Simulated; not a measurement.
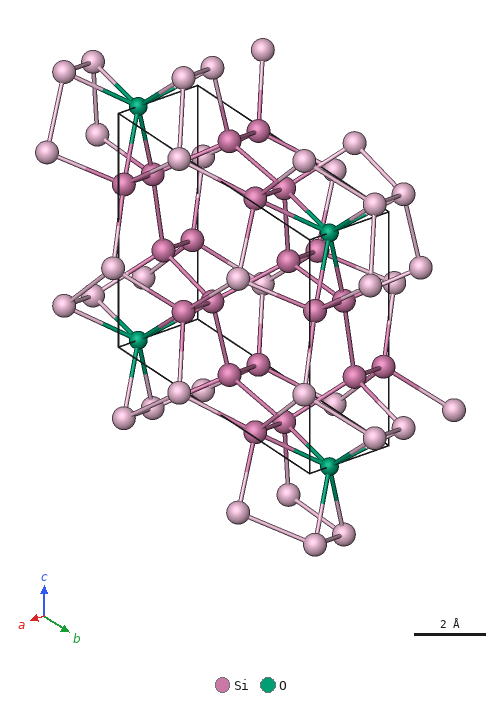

*The structure as given in the input (ball-and-stick view of the cell of the calculation, seen slightly off an axis; neighbours outside the cell are drawn fainter).*

Near neighbours in the crystal (not all of them lie inside the picture): Si has 1 O at 2.38 Å and 4 Si at 2.32 to 2.44 Å; Si has 4 Si at 2.32 to 2.44 Å; O has 6 Si at 2.38 Å.

# Single-point calculation of Si$_{12}$O

System: Si$_{12}$O (defect cell, 13 atoms in the cell).
Method: DFT, PBE, plane waves, PAW, no spin polarisation.

The structure derives from a Materials Project entry.

Input:
```yaml
crystal:
  lattice:
    - [0.0, 0.0, -6.3650227274]
    - [5.7769209522, 3.3353068669, 0.0]
    - [1.0e-10, -6.6706137337, 0.0]
  atoms:
    - { symbol: Si, position: [0.9320544219, 0.3122984511, 0.3122984511] }
    - { symbol: Si, position: [0.9320544219, 0.0, 0.6877015489] }
    - { symbol: Si, position: [0.9320544219, 0.6877015489, 0.0] }
    - { symbol: Si, position: [0.4325243195, 0.6542284936, 0.6542284936] }
    - { symbol: Si, position: [0.4325243195, 0.3457715064, 0.0] }
    - { symbol: Si, position: [0.4325243195, 1.0, 0.3457715064] }
    - { symbol: Si, position: [0.5679455781, 0.3122984511, 0.3122984511] }
    - { symbol: Si, position: [0.5679455781, 0.0, 0.6877015489] }
    - { symbol: Si, position: [0.5679455781, 0.6877015489, 0.0] }
    - { symbol: Si, position: [0.0674756805, 0.6542284936, 0.6542284936] }
    - { symbol: Si, position: [0.0674756805, 0.3457715064, 0.0] }
    - { symbol: Si, position: [0.0674756805, 1.0, 0.3457715064] }
    - { symbol: O, position: [0.75, 0.0, 0.0] }
  host:
    lattice:
      - [3.8512806348, 0.0, 0.0]
      - [-1.9256403174, 3.3353068669, 0.0]
      - [0.0, 0.0, 6.3650227274]
    atoms:
      - { symbol: Si, position: [0.3333333333, 0.6666666667, 0.0629309403] }
      - { symbol: Si, position: [0.6666666667, 0.3333333333, 0.5629309403] }
      - { symbol: Si, position: [0.3333333333, 0.6666666667, 0.4370690597] }
      - { symbol: Si, position: [0.6666666667, 0.3333333333, 0.9370690597] }
basis:
  ecutwfc: 420
  xc_grid: 2
kpoints:
  mp_grid: { grid: [2, 2, 2], shift: [0.0, 0.0, 0.0] }
hamiltonian:
  xc: pbe
scf:
  occupations: { method: gaussian, width: 0.02 }
  lower_state_search: light
output:
  forces: true
  eigenvalues: true
```

Run on 4 threads of Arm Neoverse V1, 24 GiB of memory available, shared host.

Run as:
```bash
dft run input.yaml --threads 4 --pin off --max-ram 8192MiB --backend cpu --events-out ev --progress --plain --runs-dir out
```

Log:
```
Engine: dft, aarch64-unknown-linux-gnu
Pseudopotentials: kind: paw
Pseudopotential: Si, paw, valence charge 4, recommended cutoff 420 eV (normal), Si.paw
Pseudopotential: O, paw, valence charge 6, recommended cutoff 420 eV (normal), O.paw
Functional definition: PBE
  parameter kappa = 0.804
  parameter beta = 0.06672455060314922
  exchange = pbe_x(kappa = kappa, mu = beta*pi^2/3)
  correlation = pbe_c(beta = beta)
Crystal: 13 atoms, lattice volume = 245.280 Å³
Basis set: ecut = 420 eV, 4797 PW (Γ), exchange–correlation on 90×90×90 points (8 copies of the dense FFT grid, shifted against one another)
Bands: 40, of which v1, the nominal top of the filled ones, is band 27 counted from 1 (26 counted from 0)
Symmetry: 12 space group operations
Space group: P-62m (ITA 189), of the structure as read, at distance tolerance 6.3e-5 Å
k-points: 4 of 8
Non-local potential: Si, projectors of the file, l = 0: 2, l = 1: 2, l = 2: 2
Non-local potential: O, projectors of the file, l = 0: 2, l = 1: 2, l = 2: 1
PAW form: soft (Blöchl's): semilocal exchange-correlation on the pseudo side does not see the compensation charge
PAW one-centre angular grid: Si, 110 points (default); XC on 64 Gauss nodes
PAW one-centre angular grid: O, 110 points (default); XC on 64 Gauss nodes
Initial density: superposition of atomic densities (neutral atoms: chi_scale 0, normalization atom), corrected by the library's trained network
Initial wavefunctions: pseudopotential atomic-orbital guess
Functional: x = pbe(κ = 0.804, μ = 0.2195149727645171), c = pbe(β = 0.06672455060314922)
SCF iter   1: F=—  HF=-8193.694045 eV  |F-HF|=—  |Δ(HF+E_count)|=         —  Δρ=4.15e-3  dr2=5.57e-2  ethr=1.77e-3  ⟨swp⟩=7.5  Hψ=795  notcnv=0  defer=3
preconditioner: auto → Resta (q_TF=auto, 2.120 Å⁻¹)  ε∞=5.5  [insulator: Δε(μ)=0.038 eV  Ē_g=8.202 eV  σ=0.020 eV  W_gap=0.65  n_scr=28 (ndim 8)  ℏωp=17.4 eV  f_vac=0.000  D(μ)=20.53/eV (n_scr^D=228)  ε∞_Penn≈5.5]
SCF iter   2: F=—  HF=-8193.685226 eV  |F-HF|=—  |Δ(HF+E_count)|=   8.82e-3  Δρ=2.10e-3  dr2=1.38e-2  ethr=1.03e-4  ⟨swp⟩=2.0  Hψ=214  notcnv=0  defer=22
SCF iter   3: F=—  HF=-8193.682489 eV  |F-HF|=—  |Δ(HF+E_count)|=   2.74e-3  Δρ=2.84e-4  dr2=3.71e-4  ethr=2.55e-5  ⟨swp⟩=3.0  Hψ=244  notcnv=0  defer=8
automatic band count: iteration 3 solves 35 bands in place of 40: the levels show a gap, and the empty bands left out lie too high to hold charge; the band table lists the bands solved (type scf.n_extra_bands for more)
SCF iter   4: F=—  HF=-8193.682550 eV  |F-HF|=—  |Δ(HF+E_count)|=   6.14e-5  Δρ=1.14e-4  dr2=4.10e-5  ethr=6.87e-7  ⟨swp⟩=5.5  Hψ=427  notcnv=0  defer=27
automatic band count: iteration 4 solves 40 bands in place of 35: the levels no longer show a gap clear of their residuals, so the SCF keeps every band
SCF iter   5: F=—  HF=-8193.682536 eV  |F-HF|=—  |Δ(HF+E_count)|=   1.46e-5  Δρ=7.81e-5  dr2=1.40e-5  ethr=7.59e-8  ⟨swp⟩=2.0  Hψ=281  notcnv=0  defer=27
SCF iter   6: F=—  HF=-8193.682537 eV  |F-HF|=—  |Δ(HF+E_count)|=   8.76e-7  Δρ=9.88e-6  dr2=3.13e-7  ethr=2.60e-8  ⟨swp⟩=2.0  Hψ=236  notcnv=0  defer=27
SCF iter   7: F=-8193.682537 eV  HF=-8193.682537 eV  |F-HF|=3.27e-8  |Δ(HF+E_count)|=   6.61e-7  Δρ=2.78e-6  dr2=2.70e-8  ethr=1.85e-10  ⟨swp⟩=14.8  Hψ=1045  notcnv=0
SCF 1 converged in 7 iterations: F = -8193.682537 eV  dr2 = 2.70e-8
  greatest PAW one-centre occupation: 0.878 electrons in one spin orbital (limit 2), on the O atom at site 12 (counted from 0), in its partial waves of l = 0
SCF converged after 7 iterations
Free energy (F): -8193.682537 eV
Harris-Foulkes:  -8193.682537 eV  (|F-HF|=3.27e-8)
Internal energy: -8193.676951 eV  (E = F + TS)
E sigma→0 (E₀):  -8193.679744 eV
Entropy (-TS):   -0.005586 eV (-0.430 meV/atom)
Fermi energy:    5.799644 eV
--- Per-component energies (eV) ---
  E_band       = 50.426611
  E_kinetic    = 653.201087
  E_local      = -903.600208  (includes V_loc(G=0)·N_el)
  E_nonlocal   = 357.786813
  E_hartree    = 329.337981
  E_xc         = -734.283171
  E_vxc        = -652.748681  (∫ρ·V_xc dr)
  E_paw        = -6308.985592  (= ΣΔE_a)
  E_vpaw       = -62.891241  (= ΣTr[D̂ρ^β])
  E_aug_tail   = 0.002392  (compensation charges beyond the density's cutoff)
  E_ewald      = -1587.136253
  E_smearing   = -0.005586  (= −TS)
  E_closure    = 0.000000  (closes the sum)
  Σ components = -8193.682537   (vs F -8193.682537, Δ=0.00e0)
--- Forces (eV/Å), atoms counted from 1 ---
  atom   1  Si     0.05843332    -0.03373649    -0.10794922
  atom   2  Si    -0.00000000     0.06747299    -0.10794922
  atom   3  Si    -0.05843332    -0.03373649    -0.10794922
  atom   4  Si    -0.02841104     0.01640312    -0.20722298
  atom   5  Si     0.02841104     0.01640312    -0.20722298
  atom   6  Si     0.00000000    -0.03280624    -0.20722298
  atom   7  Si     0.05843332    -0.03373649     0.10794922
  atom   8  Si    -0.00000000     0.06747299     0.10794922
  atom   9  Si    -0.05843332    -0.03373649     0.10794922
  atom  10  Si    -0.02841104     0.01640312     0.20722298
  atom  11  Si     0.02841104     0.01640312     0.20722298
  atom  12  Si     0.00000000    -0.03280624     0.20722298
  atom  13  O     -0.00000000    -0.00000000     0.00000000
  max |Σ_I F_I| component: 2.22e-16 eV/Å
--- Band table (eV) ---
  k-point 0: bands = ["-11.5280", "-5.2172", "-3.3648", "-2.9298", "-2.9298", "-2.4125", "-2.4125", "-0.4729", "-0.0954", "-0.0954", "0.2014", "0.2014", "1.5595", "1.6850", "1.6850", "1.7431", "2.1386", "2.9232", "2.9232", "3.4503", "4.7860", "4.7860", "5.4105", "5.4105", "5.6797", "5.9164", "6.7036", "6.7036", "7.3403", "7.5434", "8.5573", "9.0444", "9.0444", "9.3903", "9.7530", "10.6728", "10.6728", "11.6596", "11.6596", "11.8550"]
  k-point 1: bands = ["-11.5223", "-4.6864", "-4.2792", "-3.6120", "-2.5524", "-2.2169", "-1.8073", "-0.9917", "-0.9914", "-0.5218", "0.4640", "1.0669", "1.5031", "2.4157", "2.5731", "2.9894", "3.1640", "3.3027", "3.3491", "3.4517", "3.7691", "3.9901", "4.6745", "5.0339", "5.2495", "5.4180", "5.6329", "5.8027", "7.2790", "8.8671", "8.8865", "9.0928", "9.2249", "9.5624", "9.9033", "9.9190", "10.0897", "10.2158", "10.5063", "10.8682"]
  k-point 2: bands = ["-11.5248", "-4.8268", "-4.2665", "-2.6495", "-2.6495", "-2.2478", "-2.2478", "-0.8592", "-0.8592", "-0.7531", "-0.7531", "0.8077", "2.1920", "2.2931", "2.3449", "2.4683", "3.0537", "3.0537", "3.2635", "4.4040", "4.4040", "4.8799", "5.0379", "5.0379", "5.7536", "5.7536", "5.7832", "5.7832", "8.0632", "8.0632", "8.3256", "8.3413", "8.6478", "8.6478", "9.5035", "9.5035", "9.9533", "10.2903", "10.6923", "10.6923"]
  k-point 3: bands = ["-11.5197", "-3.9610", "-3.9581", "-3.8522", "-3.3768", "-3.0082", "-2.7635", "-0.7496", "-0.3760", "0.9095", "0.9606", "1.0511", "1.2984", "1.9394", "2.5731", "2.9121", "3.5798", "3.8503", "4.0065", "4.0170", "4.0851", "4.1503", "4.1881", "4.3087", "4.4997", "5.1320", "5.2696", "6.3864", "7.3459", "8.1279", "8.4229", "8.7992", "8.9559", "9.0169", "9.0180", "9.8777", "9.9285", "10.0461", "10.2336", "10.4283"]
```

Results in brief:

| quantity | value |
| --- | --- |
| outcome | converged |
| electrons treated | 54 |
| free energy | −8193.6825 eV |
| Fermi energy | 5.800 eV |
| gap on the k-point mesh | none (metallic) |
| largest force (length of the vector) | 0.210 eV/Å |
| wall time | 0.84 s (CPU time 2.7 s) |
| peak memory | 0.5 GiB |

Notes:

Settings chosen away from the usual ones: kpoints.mp_grid.grid set to [2, 2, 2] (from [3, 3, 3]); scf.lower_state_search set to light. These settings are looser than, or depart from, a standard set-up, so the numbers are not reference values for this system.
